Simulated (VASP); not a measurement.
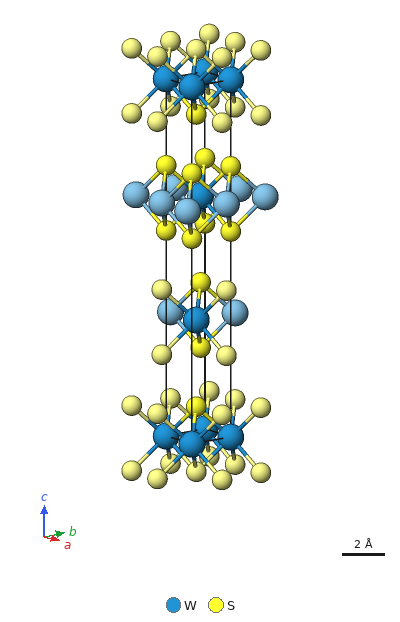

Figure 1. The structure (ball-and-stick view of the cell 3 times as large as that of the calculation, set on its symmetry axes, seen slightly off an axis; neighbours outside the cell are drawn fainter). An atom can appear more than once, as a periodic image. Near neighbours in the periodic cell (some may lie outside the picture): W has 6 S at 2.38 to 2.39 Å; S has 3 W at 2.38 to 2.39 Å.

## Dielectric calculation, with input and output: WS2 (part 1 of 2)

WS2 (R3m, 3 atoms in the cell), computed with Kohn-Sham DFT of a periodic cell, PBEsol with D3(BJ), VASP PAW PBE potentials, recommended, no spin polarisation (VASP 6.6.1).

The structure derives from an entry of the Crystallography Open Database.

INCAR:
```
  ALGO = Fast
  EDIFF = 1E-7
  ENCUT = 250
  GGA = PS
  ISIF = 2
  ISMEAR = 0
  IVDW = 12
  KPAR = 4
  LASPH = T
  LCHARG = F
  LEPSILON = T
  LREAL = F
  LWAVE = F
  NELM = 60
  PREC = Accurate
  SIGMA = 0.02
```

KPOINTS:
```
k-points
0
Gamma
  12 12 12
```

POSCAR:
```
WS2                                     
1.0
    1.5535144369      0.8969219829      5.7464995767
   -1.5535144369      0.8969219829      5.7464995767
    0.0000000000     -1.7938439566      5.7464995768
  W               S             
     1     2
Direct
     0.0006187297460379    0.0006187297460379    0.0006187297461658
     0.2429257531092135    0.2429257531092135    0.2429257531093487
     0.4251555171447355    0.4251555171447355    0.4251555171444795
```

Hardware: 4 threads of Intel Xeon @ 2.50GHz (Skylake/Cascade Lake), 128 GiB of memory available, shared host.

Run as:
```bash
cat potpaw_PBE.64/W_sv/POTCAR potpaw_PBE.64/S/POTCAR > POTCAR
mpirun -np 4 vasp_std > vasp.out
```

OSZICAR:
```
N       E                     dE             d eps       ncg     rms          rms(c)
DAV:   1     0.126886224732E+03    0.12689E+03   -0.90425E+03  6586   0.934E+02
DAV:   2    -0.212350755364E+02   -0.14812E+03   -0.14571E+03  8167   0.280E+02
DAV:   3    -0.262710069380E+02   -0.50359E+01   -0.50176E+01  7963   0.536E+01
DAV:   4    -0.263248302454E+02   -0.53823E-01   -0.53738E-01  8556   0.574E+00
DAV:   5    -0.263254267216E+02   -0.59648E-03   -0.59632E-03  8046   0.587E-01    0.297E+01
RMM:   6    -0.252700743965E+02    0.10554E+01   -0.29772E+00  7769   0.120E+01    0.129E+01
RMM:   7    -0.251292759084E+02    0.14080E+00   -0.77030E-01  8408   0.487E+00    0.505E+00
RMM:   8    -0.251397687437E+02   -0.10493E-01   -0.29753E-01  8503   0.318E+00    0.106E+00
RMM:   9    -0.251326424262E+02    0.71263E-02   -0.51553E-02  7479   0.171E+00    0.543E-01
RMM:  10    -0.251331205728E+02   -0.47815E-03   -0.89510E-03  8763   0.544E-01    0.712E-02
[... 111 further cycles ...]
RMM:  12    -0.110917081356E+01    0.56328E-05   -0.20751E-05 12293   0.227E-03    0.390E-03
RMM:  13    -0.110916235207E+01    0.84615E-05   -0.69377E-06 12352   0.143E-03    0.122E-03
RMM:  14    -0.110916200571E+01    0.34637E-06   -0.81829E-06 12224   0.758E-04    0.388E-04
RMM:  15    -0.110916047225E+01    0.15335E-05   -0.76015E-06 10529   0.474E-04    0.189E-04
RMM:  16    -0.110916039617E+01    0.76087E-07   -0.53015E-06  4878   0.294E-04    0.539E-05
RMM:  17    -0.110916052903E+01   -0.13286E-06   -0.50740E-06  4639   0.310E-04    0.758E-05
RMM:  18    -0.110916051321E+01    0.15814E-07   -0.52504E-06  4108   0.305E-04    0.267E-05
RMM:  19    -0.110916043803E+01    0.75184E-07   -0.49734E-06  4041   0.300E-04    0.125E-05
RMM:  20    -0.110916042142E+01    0.16611E-07   -0.52893E-06  3761   0.294E-04    0.106E-05
RMM:  21    -0.110916042191E+01   -0.48789E-09   -0.49714E-06  3669   0.294E-04    0.471E-06
```

Parts of OUTCAR:
```
EDIFF = 1E-7
   ENCUT = 250
   GGA = PS
   ISIF = 2
   ISMEAR = 0
   IVDW = 12
   LASPH = T
   LEPSILON = T
   LREAL = F
   NELM = 60
   PREC = Accurate
 IVDW          = 12
 VDW_S6        =  1.00000000  s6, scaling of the dipole-dipole dispersion
 VDW_S8        =  2.94910002  s8, scaling of the dipole-quadrupole dispersion
 VDW_A1        =  0.44659999  a1, scaling of the critical radii
 VDW_A2        =  6.17420006  a2, offset of the critical radii
 VDW_RADIUS    = 50.20216178  two-body interaction cutoff (in Angstroms)
 VDW_CNRADIUS  = 21.16708996  CN, coordination number cutoff (in Angstroms)

 ion  position               nearest neighbor table
   1  0.001  0.001  0.001-   2 2.38   2 2.38   2 2.38   3 2.39   3 2.39   3 2.39
   2  0.243  0.243  0.243-   1 2.38   1 2.38   1 2.38
   3  0.425  0.425  0.425-   1 2.39   1 2.39   1 2.39

  LATTYP: Found a trigonal (rhomboedric) cell.
 ALAT       =     6.0199778682
 COS(alpha) =     0.8668102528

  Lattice vectors:

 A1 = (   1.5535144369,   0.8969219829,   5.7464995767)
 A2 = (  -1.5535144369,   0.8969219829,   5.7464995767)
 A3 = (   0.0000000000,  -1.7938439566,   5.7464995768)

Analysis of symmetry for initial positions (statically):
=====================================================================
 Subroutine PRICEL returns:
 Original cell was already a primitive cell.

 Routine SETGRP: Setting up the symmetry group for a
 trigonal (rhombohedral) supercell.

 Subroutine GETGRP returns: Found  6 space group operations
 (whereof  6 operations were pure point group operations)
 out of a pool of 12 trial point group operations.

The static configuration has the point symmetry C_3v.

Analysis of symmetry for dynamics (positions and initial velocities):
=====================================================================
 Subroutine PRICEL returns:
 Original cell was already a primitive cell.

 Routine SETGRP: Setting up the symmetry group for a
 trigonal (rhombohedral) supercell.

 Subroutine GETGRP returns: Found  6 space group operations
 (whereof  6 operations were pure point group operations)
 out of a pool of 12 trial point group operations.

The dynamic configuration has the point symmetry C_3v.

 Subroutine INISYM returns: Found  6 space group operations
 (whereof  6 operations are pure point group operations),
 and found     1 'primitive' translations

----------------------------------------------------------------------------------------

                                     Primitive cell

  volume of cell :      48.0424

  direct lattice vectors                    reciprocal lattice vectors
     1.553514437  0.896921983  5.746499577     0.321850887  0.185820696  0.058006327
    -1.553514437  0.896921983  5.746499577    -0.321850887  0.185820696  0.058006327
     0.000000000 -1.793843957  5.746499577     0.000000000 -0.371641392  0.058006327

  length of vectors
     6.019977868  6.019977868  6.019977868     0.376141009  0.376141009  0.376141009

  position of ions in fractional coordinates (direct lattice)
     0.000618730  0.000618730  0.000618730
     0.242925753  0.242925753  0.242925753
     0.425155517  0.425155517  0.425155517

  ion indices of the primitive-cell ions
   primitive index   ion index
                 1           1
                 2           2
                 3           3

----------------------------------------------------------------------------------------

 KPOINTS: k-points

Automatic generation of k-mesh.
 Grid dimensions read from file:
 generate k-points for:   12   12   12

 Generating k-lattice:

  Cartesian coordinates                     Fractional coordinates (reciprocal lattice)
     0.026820907  0.015485058  0.004833861     0.083333333  0.000000000 -0.000000000
    -0.026820907  0.015485058  0.004833861     0.000000000  0.083333333 -0.000000000
     0.000000000 -0.030970116  0.004833861    -0.000000000 -0.000000000  0.083333333

  Length of vectors
     0.031345084  0.031345084  0.031345084

  Shift w.r.t. Gamma in fractional coordinates (k-lattice)
     0.000000000  0.000000000  0.000000000

 Subroutine IBZKPT returns following result:
 ===========================================

 Found    189 irreducible k-points:

 Following reciprocal coordinates:
            Coordinates               Weight
  0.000000  0.000000  0.000000      1.000000
  0.083333  0.000000  0.000000      6.000000
  0.166667  0.000000  0.000000      6.000000
  0.250000  0.000000  0.000000      6.000000
  0.333333 -0.000000  0.000000      6.000000
  0.416667 -0.000000  0.000000      6.000000
  0.500000  0.000000  0.000000      3.000000
  0.083333  0.083333  0.000000      6.000000
  0.166667  0.083333  0.000000     12.000000
  0.250000  0.083333  0.000000     12.000000
  0.333333  0.083333  0.000000     12.000000
  0.416667  0.083333  0.000000     12.000000
  0.500000  0.083333  0.000000     12.000000
 -0.416667  0.083333 -0.000000     12.000000
 -0.333333  0.083333 -0.000000     12.000000
 -0.250000  0.083333 -0.000000     12.000000
 -0.166667  0.083333 -0.000000     12.000000
 -0.083333  0.083333  0.000000      6.000000
  0.166667  0.166667  0.000000      6.000000
  0.250000  0.166667  0.000000     12.000000
  0.333333  0.166667  0.000000     12.000000
  0.416667  0.166667  0.000000     12.000000
  0.500000  0.166667  0.000000     12.000000
 -0.416667  0.166667 -0.000000     12.000000
 [... further k-points ...]
   k-points           NKPTS =    189   k-points in BZ     NKDIM =    189   number of bands    NBANDS=     17
   number of dos      NEDOS =    301   number of ions     NIONS =      3
   total plane-waves  NPLWV =  32768
   dimension x,y,z NGX =    32 NGY =   32 NGZ =   32
   dimension x,y,z NGXF=    64 NGYF=   64 NGZF=   64
   ions per type =               1   2
   NGX,Y,Z   is equivalent  to a cutoff of   8.84,  8.84,  8.84 a.u.
   NGXF,Y,Z  is equivalent  to a cutoff of  17.67, 17.67, 17.67 a.u.
 SYSTEM =  unknown system
   PREC   = accura    normal or accurate (medium, high low for compatibility)
   ISTART =      0    job   : 0-new  1-cont  2-samecut
   ICHARG =      2    charge: 1-file 2-atom 10-const
   ISPIN  =      1    spin polarized calculation?
   LNONCOLLINEAR =      F non collinear calculations
   LSORBIT =      F    spin-orbit coupling
   LASPH  =      T    aspherical Exc in radial PAW
   ENCUT  =  250.0 eV  18.37 Ry    4.29 a.u.   7.76  7.76  7.76*2*pi/ulx,y,z
   NELM   =     60;   NELMIN=  2; NELMDL= -5     # of ELM steps
   EDIFF  = 0.1E-06   stopping-criterion for ELM
   LREAL  =      F    real-space projection
   EDIFFG = 0.1E-05   stopping-criterion for IOM
   NSW    =      0    number of steps for IOM
   IBRION =     -1    ionic relax: 0-MD 1-quasi-New 2-CG
   NFREE  =      0    steps in history (QN), initial steepest desc. (CG)
   ISIF   =      2    stress and relaxation
   ISYM   =      2    0-nonsym 1-usesym 2-fastsym
   POTIM  = 0.5000    time-step for ionic-motion
   TEBEG  =    0.0;   TEEND  =   0.0 temperature during run
   PSTRESS=    0.0 pullay stress
   NELECT =      26.0000    total number of electrons
   NUPDOWN=      -1.0000    fix difference up-down
   EMIN   =  10.00;   EMAX   =-10.00  energy-range for DOS
   EFERMI =   0.00;   METHOD = LEGACY
   ISMEAR =     0;   SIGMA  =   0.02  broadening in eV -4-tet -1-fermi 0-gaus
   EFERMI_NEDOS =   21; number of points for ismear=-14 and -15
   IALGO  =     68    algorithm
   IMIX   =      4    mixing-type and parameters
     AMIX     =   0.40;   BMIX     =  1.00
     AMIX_MAG =   1.60;   BMIX_MAG =  1.00
  volume/ion in A,a.u.               =      16.01       108.07
  Fermi-wavevector in a.u.,A,eV,Ry     =   1.334108  2.521099 24.216261  1.779845
  Thomas-Fermi vector in A             =   2.462915
   LORBIT       =      0    0 simple, 1 ext, 2 COOP (PROOUT), +10 PAW based schemes
   GGA     = PS    functional components
   LHFCALC =     F    Hartree Fock is set to
   AEXX    =    0.0000 exact exchange contribution
   IVDW    =    12    specifies the selected vdW correction
   LEPSILON=     T    determine dielectric tensor
   LRPA    =     F    only Hartree local field effects (RPA)
 non-spin polarized calculation
 RMM-DIIS sequential band-by-band and
 Gauss-broadening in eV      SIGMA  =   0.02
  energy-cutoff  :      250.00
  volume of cell :       48.04
 maximum number of plane-waves:       442
   NGX = 15   NGY = 15   NGZ = 15

--------------------------------------- Ionic step        1  -------------------------------------------

 number of electron      26.0000000 magnetization

 E-fermi :   9.1570     XC(G=0): -11.7720     alpha+bet :-14.5331

 val. band max:        9.0455521463   @ k =   0.5000   0.5000   0.5000
 cond. band min:       9.6622820698   @ k =  -0.1667   0.1667   0.0000
 fundamental gap:      0.6167299235
 Fermi energy:         9.1569818775
```

Timing: the VASP run behind this (3 atoms in its input) needed 7.4 min of wall time on 4 MPI ranks of Intel Xeon Platinum 8259CL (Skylake/Cascade Lake). The machine was shared with other jobs, which can slow a run.
